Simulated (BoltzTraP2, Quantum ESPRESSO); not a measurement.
# InP: band edges, effective masses and transport

How do electrons and holes move in InP? Find the band edges, their curvature and the transport coefficients against doping.

Main program and level: Quantum ESPRESSO 7.5; DFT PBEsol, scalar-relativistic, plane waves, PseudoDojo norm-conserving pseudopotentials.

The database entry behind the starting cell differs from later determinations by our own check (0.1 to 0.3 % short, probably kX units), so it need not match the best structure at ambient conditions.

**1. The structure**

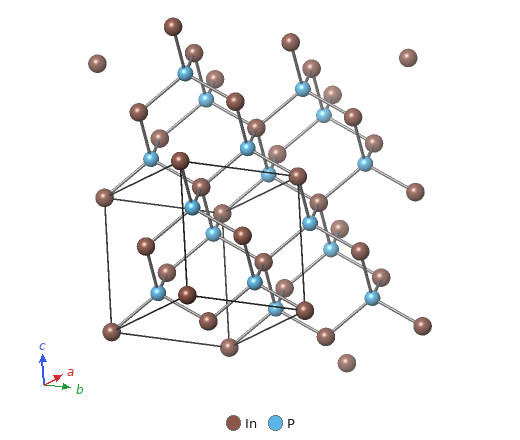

The starting structure, seen from a free direction (indium brown, phosphorus blue). 1×2×2 cells are drawn. This picture shows the conventional cell, with its axes. Bonds to atoms that aren't drawn are left out. Some periodic images of atoms are drawn too.

Coordinates:

```cif
data_structure
_symmetry_space_group_name_H-M 'F-43m'
_symmetry_Int_Tables_number 216
_cell_length_a 5.8610
_cell_length_b 5.8610
_cell_length_c 5.8610
_cell_angle_alpha 90.000
_cell_angle_beta 90.000
_cell_angle_gamma 90.000
_cell_volume 201.33
loop_
_atom_site_label
_atom_site_type_symbol
_atom_site_symmetry_multiplicity
_atom_site_Wyckoff_symbol
_atom_site_fract_x
_atom_site_fract_y
_atom_site_fract_z
_atom_site_occupancy
In1 In 4 a 0.00000 0.00000 0.00000 1
P1 P 4 c 0.25000 0.25000 0.25000 1
```

**2. A first look on a coarse mesh**

A cheap first run: it tells metal from semiconductor and sets the mesh and the occupations of what follows.

probe.in

```
&CONTROL
  calculation = 'scf'
  prefix      = 'x'
  outdir      = './tmp'
  pseudo_dir  = './pseudo'
  tprnfor     = .true.
  tstress     = .true.
  verbosity   = 'high'
/
&SYSTEM
  ibrav       = 0
  nat         = 2
  ntyp        = 2
  ecutwfc     = 70.0
  occupations = 'smearing'
  smearing    = 'gaussian'
  degauss     = 0.01
/
&ELECTRONS
  conv_thr         = 1.0d-07
  mixing_beta      = 0.7
  electron_maxstep = 100
/
ATOMIC_SPECIES
 In    114.8180  In.upf
 P      30.9738  P.upf
CELL_PARAMETERS angstrom
     0.000000000    2.930500000    2.930500000
     2.930500000    0.000000000    2.930500000
     2.930500000    2.930500000    0.000000000
ATOMIC_POSITIONS crystal
 In     0.000000000   0.000000000   0.000000000
 P      0.750000000   0.750000000   0.750000000
K_POINTS automatic
 6 6 6 0 0 0
```

Command:

```
$ OMP_NUM_THREADS=1 mpirun -n 8 pw.x -nk 8 -in probe.in > probe.out
```

The log of the run:

```text
Program PWSCF v.7.5

     This program is part of the open-source Quantum ESPRESSO suite
     for quantum simulation of materials; please cite
         "P. Giannozzi et al., J. Phys.:Condens. Matter 21 395502 (2009);
         "P. Giannozzi et al., J. Phys.:Condens. Matter 29 465901 (2017);
         "P. Giannozzi et al., J. Chem. Phys. 152 154105 (2020);
     in publications or presentations arising from this work. More details at

     Message from routine setup:
     using ibrav=0 with symmetry is DISCOURAGED, use correct ibrav instead

     G-vector sticks info
     --------------------
     sticks:   dense  smooth     PW     G-vecs:    dense   smooth      PW
     Sum        1177    1177    349                26813    26813    4279

     Using Slab Decomposition

     bravais-lattice index     =            0
     lattice parameter (alat)  =       7.8317  a.u.
     unit-cell volume          =     339.6658 (a.u.)^3
     number of atoms/cell      =            2
     number of atomic types    =            2
     number of electrons       =        18.00
     number of Kohn-Sham states=           13
     kinetic-energy cutoff     =      70.0000  Ry
     charge density cutoff     =     280.0000  Ry
     scf convergence threshold =      1.0E-07
     mixing beta               =       0.7000
     number of iterations used =            8  plain     mixing
     Exchange-correlation= PBESOL
                           (   1   4  10   8   0   0   0)

     celldm(1)=   7.831692  celldm(2)=   0.000000  celldm(3)=   0.000000
     celldm(4)=   0.000000  celldm(5)=   0.000000  celldm(6)=   0.000000

     crystal axes: (cart. coord. in units of alat)
               a(1) = (   0.000000   0.707107   0.707107 )
               a(2) = (   0.707107   0.000000   0.707107 )
               a(3) = (   0.707107   0.707107   0.000000 )

     reciprocal axes: (cart. coord. in units 2 pi/alat)
               b(1) = ( -0.707107  0.707107  0.707107 )
               b(2) = (  0.707107 -0.707107  0.707107 )
               b(3) = (  0.707107  0.707107 -0.707107 )

     PseudoPot. # 1 for In read from file:
     ./pseudo/In.upf
     Pseudo is Norm-conserving + core correction, Zval = 13.0
     Using radial grid of 1940 points,  6 beta functions with:
                l(1) =   0
                l(2) =   0
                l(3) =   1
                l(4) =   1
                l(5) =   2
                l(6) =   2

     PseudoPot. # 2 for P  read from file:
     ./pseudo/P.upf
     Pseudo is Norm-conserving + core correction, Zval =  5.0
     Using radial grid of 1298 points,  6 beta functions with:
                l(1) =   0
                l(2) =   0
                l(3) =   1
                l(4) =   1
                l(5) =   2
                l(6) =   2

     atomic species   valence    mass     pseudopotential
     In               13.00   114.81800     In( 1.00)
     P                 5.00    30.97380     P ( 1.00)

     24 Sym. Ops. (no inversion) found

                                    s                        frac. trans.

      isym =  1     identity

 cryst.   s( 1) = (     1          0          0      )
                  (     0          1          0      )
                  (     0          0          1      )

 cart.    s( 1) = (  1.0000000 -0.0000000  0.0000000 )
                  ( -0.0000000  1.0000000  0.0000000 )
                  ( -0.0000000  0.0000000  1.0000000 )

      isym =  2     180 deg rotation - cart. axis [0,0,1]

 cryst.   s( 2) = (     0          1         -1      )
                  (     1          0         -1      )
                  (     0          0         -1      )

 cart.    s( 2) = ( -1.0000000  0.0000000  0.0000000 )
                  (  0.0000000 -1.0000000  0.0000000 )
                  (  0.0000000 -0.0000000  1.0000000 )

      isym =  3     180 deg rotation - cart. axis [0,1,0]

 cryst.   s( 3) = (     0         -1          1      )
                  (     0         -1          0      )
                  (     1         -1          0      )

 cart.    s( 3) = ( -1.0000000 -0.0000000 -0.0000000 )
                  (  0.0000000  1.0000000 -0.0000000 )
                  (  0.0000000  0.0000000 -1.0000000 )

      isym =  4     180 deg rotation - cart. axis [1,0,0]

 cryst.   s( 4) = (    -1          0          0      )
                  (    -1          0          1      )
                  (    -1          1          0      )

 cart.    s( 4) = (  1.0000000  0.0000000 -0.0000000 )
                  ( -0.0000000 -1.0000000 -0.0000000 )
                  ( -0.0000000 -0.0000000 -1.0000000 )

      isym =  5     120 deg rotation - cart. axis [-1,-1,-1]

 cryst.   s( 5) = (     0          0          1      )
[...]
cart.    s( 5) = (  0.0000000  1.0000000 -0.0000000 )
[...]
isym =  6     120 deg rotation - cart. axis [-1,1,1]

 cryst.   s( 6) = (     1         -1          0      )
[...]
cart.    s( 6) = ( -0.0000000 -1.0000000 -0.0000000 )
[...]
isym =  7     120 deg rotation - cart. axis [1,1,-1]

 cryst.   s( 7) = (    -1          1          0      )
[...]
cart.    s( 7) = ( -0.0000000  1.0000000  0.0000000 )
[...]
isym =  8     120 deg rotation - cart. axis [1,-1,1]

 cryst.   s( 8) = (     0          0         -1      )
[...]
cart.    s( 8) = (  0.0000000 -1.0000000  0.0000000 )
[...]
isym =  9     120 deg rotation - cart. axis [1,1,1]

 cryst.   s( 9) = (     0          1          0      )
[...]
cart.    s( 9) = ( -0.0000000  0.0000000  1.0000000 )
[...]
isym = 10     120 deg rotation - cart. axis [-1,1,-1]

 cryst.   s(10) = (    -1          0          1      )
[...]
cart.    s(10) = (  0.0000000 -0.0000000  1.0000000 )
[...]
isym = 11     120 deg rotation - cart. axis [1,-1,-1]

 cryst.   s(11) = (     1          0         -1      )
[...]
cart.    s(11) = (  0.0000000  0.0000000 -1.0000000 )
[...]
isym = 12     120 deg rotation - cart. axis [-1,-1,1]

 cryst.   s(12) = (     0         -1          0      )
[...]
cart.    s(12) = ( -0.0000000 -0.0000000 -1.0000000 )
[...]
isym = 13     inv. 180 deg rotation - cart. axis [1,1,0]

 cryst.   s(13) = (     1          0         -1      )
[...]
cart.    s(13) = (  0.0000000 -1.0000000  0.0000000 )
[...]
1.0000   0.0000   0.0000   0.0000   0.0000

          k = 0.2357 0.0000-0.0000 (  3375 PWs)   bands (ev):

    -7.2256  -7.1463  -7.1463  -7.0302  -7.0104  -4.0825   4.8586   6.2172
     6.2172   9.6475  10.0588  12.2700  12.2700

     occupation numbers
     1.0000   1.0000   1.0000   1.0000   1.0000   1.0000   1.0000   1.0000
     1.0000   0.0000   0.0000   0.0000   0.0000

          k = 0.3536 0.1179-0.1179 (  3366 PWs)   bands (ev):

    -7.2715  -7.1285  -7.1233  -7.0350  -7.0028  -3.4262   3.0471   5.5160
     5.7163   9.6890  10.7152  12.4806  12.9342

     occupation numbers
     1.0000   1.0000   1.0000   1.0000   1.0000   1.0000   1.0000   1.0000
     1.0000   0.0000   0.0000   0.0000   0.0000

          k =-0.2357-0.4714 0.4714 (  3351 PWs)   bands (ev):

    -7.2975  -7.1244  -7.1144  -7.0235  -7.0023  -2.6399   1.5092   4.8402
     5.6383   9.5500  11.3484  12.6914  13.5686

     occupation numbers
     1.0000   1.0000   1.0000   1.0000   1.0000   1.0000   1.0000   1.0000
     1.0000   0.0000   0.0000   0.0000   0.0000

          k =-0.1179-0.3536 0.3536 (  3366 PWs)   bands (ev):

    -7.2854  -7.1277  -7.1219  -7.0164  -7.0120  -2.8607   1.8983   4.6565
     6.0201   9.6831  11.5853  12.3434  13.3467

     occupation numbers
     1.0000   1.0000   1.0000   1.0000   1.0000   1.0000   1.0000   1.0000
     1.0000   0.0000   0.0000   0.0000   0.0000

          k = 0.0000-0.2357 0.2357 (  3377 PWs)   bands (ev):

[...]
occupation numbers
[...]
k = 0.4714 0.0000-0.0000 (  3347 PWs)   bands (ev):

[...]
occupation numbers
[...]
k =-0.1179-0.5893 0.5893 (  3363 PWs)   bands (ev):

[...]
occupation numbers
[...]
k =-0.0000-0.4714 0.4714 (  3352 PWs)   bands (ev):

[...]
occupation numbers
[...]
k =-0.7071 0.0000 0.0000 (  3338 PWs)   bands (ev):

    -7.3558  -7.0713  -7.0666  -7.0666  -6.9839  -2.0954   1.2290   4.6961
     4.6961   8.6748   9.2053  16.1578  16.5557

     occupation numbers
     1.0000   1.0000   1.0000   1.0000   1.0000   1.0000   1.0000   1.0000
     1.0000   0.0000   0.0000   0.0000   0.0000

          k =-0.2357-0.4714 0.7071 (  3360 PWs)   bands (ev):

    -7.3027  -7.1171  -7.0984  -7.0391  -7.0009  -2.7340   2.1076   4.2926
     5.3024  10.5320  10.7463  12.0047  14.4760

     occupation numbers
     1.0000   1.0000   1.0000   1.0000   1.0000   1.0000   1.0000   1.0000
     1.0000   0.0000   0.0000   0.0000   0.0000

          k =-0.1179-0.3536 0.5893 (  3346 PWs)   bands (ev):

    -7.3122  -7.1177  -7.0876  -7.0335  -7.0058  -2.2430   1.4706   3.8950
     4.9341  10.6348  11.2196  12.6801  14.3680

     occupation numbers
     1.0000   1.0000   1.0000   1.0000   1.0000   1.0000   1.0000   1.0000
     1.0000   0.0000   0.0000   0.0000   0.0000

          k =-0.7071 0.2357 0.0000 (  3358 PWs)   bands (ev):

    -7.3316  -7.0992  -7.0749  -7.0479  -6.9973  -2.0345   1.3406   4.1938
     4.2148  10.2204  10.5960  13.7589  14.0249

     occupation numbers
     1.0000   1.0000   1.0000   1.0000   1.0000   1.0000   1.0000   1.0000
     1.0000   0.0000   0.0000   0.0000   0.0000

     the Fermi energy is     7.3676 ev

!    total energy              =    -146.46685765 Ry
     estimated scf accuracy    <       0.00000009 Ry
     smearing contrib. (-TS)   =      -0.00000058 Ry
     internal energy E=F+TS    =    -146.46685707 Ry

     The total energy is F=E-TS. E is the sum of the following terms:
     one-electron contribution =     -49.72135975 Ry
     hartree contribution      =      36.73119699 Ry
     xc contribution           =     -43.75629012 Ry
     ewald contribution        =     -89.72040420 Ry

     convergence has been achieved in   6 iterations

     Forces acting on atoms (cartesian axes, Ry/au):

     atom    1 type  1   force =     0.00000000   -0.00000000   -0.00000000
     atom    2 type  2   force =    -0.00000000    0.00000000    0.00000000
     The non-local contrib.  to forces
     atom    1 type  1   force =     0.00000000    0.00000000    0.00000000
     atom    2 type  2   force =    -0.00000000   -0.00000000    0.00000000
     The ionic contribution  to forces
     atom    1 type  1   force =     0.00000000    0.00000000    0.00000000
     atom    2 type  2   force =    -0.00000000    0.00000000    0.00000000
     The local contribution  to forces
     atom    1 type  1   force =     0.00000000   -0.00000000    0.00000000
     atom    2 type  2   force =    -0.00000000   -0.00000000   -0.00000000
     The core correction contribution to forces
     atom    1 type  1   force =     0.00000000    0.00000000    0.00000000
     atom    2 type  2   force =     0.00000000   -0.00000000    0.00000000
     The Hubbard contrib.    to forces
     atom    1 type  1   force =     0.00000000    0.00000000    0.00000000
     atom    2 type  2   force =     0.00000000    0.00000000    0.00000000
     The SCF correction term to forces
     atom    1 type  1   force =     0.00000000    0.00000000    0.00000000
     atom    2 type  2   force =    -0.00000000    0.00000000    0.00000000

     Total force =     0.000000     Total SCF correction =     0.000000

     Computing stress (Cartesian axis) and pressure

          total   stress  (Ry/bohr**3)                   (kbar)     P=        6.61
   0.00004492  -0.00000000  -0.00000000            6.61       -0.00       -0.00
  -0.00000000   0.00004492  -0.00000000           -0.00        6.61       -0.00
  -0.00000000  -0.00000000   0.00004492           -0.00       -0.00        6.61

     kinetic stress (kbar)  25589.76      0.00      0.00
                                0.00  25589.76     -0.00
                                0.00     -0.00  25589.76

     local   stress (kbar)  -4386.96     -0.00     -0.00
                               -0.00  -4386.96     -0.00
                               -0.00     -0.00  -4386.96

     nonloc. stress (kbar)  -9680.15     -0.00     -0.00
                               -0.00  -9680.15     -0.00
                               -0.00     -0.00  -9680.15

     hartree stress (kbar)   5302.61      0.00      0.00
                                0.00   5302.61      0.00
                                0.00      0.00   5302.61

     exc-cor stress (kbar)   6932.81     -0.00      0.00
                               -0.00   6932.81      0.00
                                0.00      0.00   6932.81

     corecor stress (kbar) -10799.19      0.00     -0.00
                                0.00 -10799.19     -0.00
                               -0.00     -0.00 -10799.19

     ewald   stress (kbar) -12952.27      0.00      0.00
                                0.00 -12952.27      0.00
                                0.00      0.00 -12952.27

     hubbard stress (kbar)      0.00      0.00      0.00
                                0.00      0.00      0.00
                                0.00      0.00      0.00

     DFT-D   stress (kbar)      0.00      0.00      0.00
[...]
XDM     stress (kbar)      0.00      0.00      0.00
[...]
dft-nl  stress (kbar)      0.00      0.00      0.00
                                0.00      0.00      0.00
                                0.00      0.00      0.00

     TS-vdW  stress (kbar)      0.00      0.00      0.00
                                0.00      0.00      0.00
                                0.00      0.00      0.00

     MDB     stress (kbar)      0.00      0.00      0.00
                                0.00      0.00      0.00
                                0.00      0.00      0.00

     3D-RISM stress (kbar)      0.00      0.00      0.00
                                0.00      0.00      0.00
                                0.00      0.00      0.00

     Writing all to output data dir ./tmp/x.save/ :
     XML data file, charge density, pseudopotentials, collected wavefunctions

   JOB DONE.
```

Run time: 2.2 s. Hardware: 8 MPI ranks of Arm Neoverse V2, shared host; peak memory 0.08 GiB.

Numbers from this step:

- free energy: -1992.7831 eV
- energy per atom: -996.3916 eV
- volume per atom: 25.17 Å³
- pressure: 0.661 GPa
- gap on the ground-state mesh: 0.6108 eV

The cell starts near rest (0.7 GPa), and the mesh shows a gap of 0.61 eV.

(Continued in part 2 of 4.)

[Launcher and loader lines and one remark on files are left out of these logs.]

[Logs are printed without paths, hosts, clocks, repeated set-up lines and the standing remarks that a program may print on its own settings, such as how far it seeks lower states.]

[Hosts, paths, dates, database ids (printed as entryN), source tags and the programs' standing remarks are cut or masked in the printed files.]
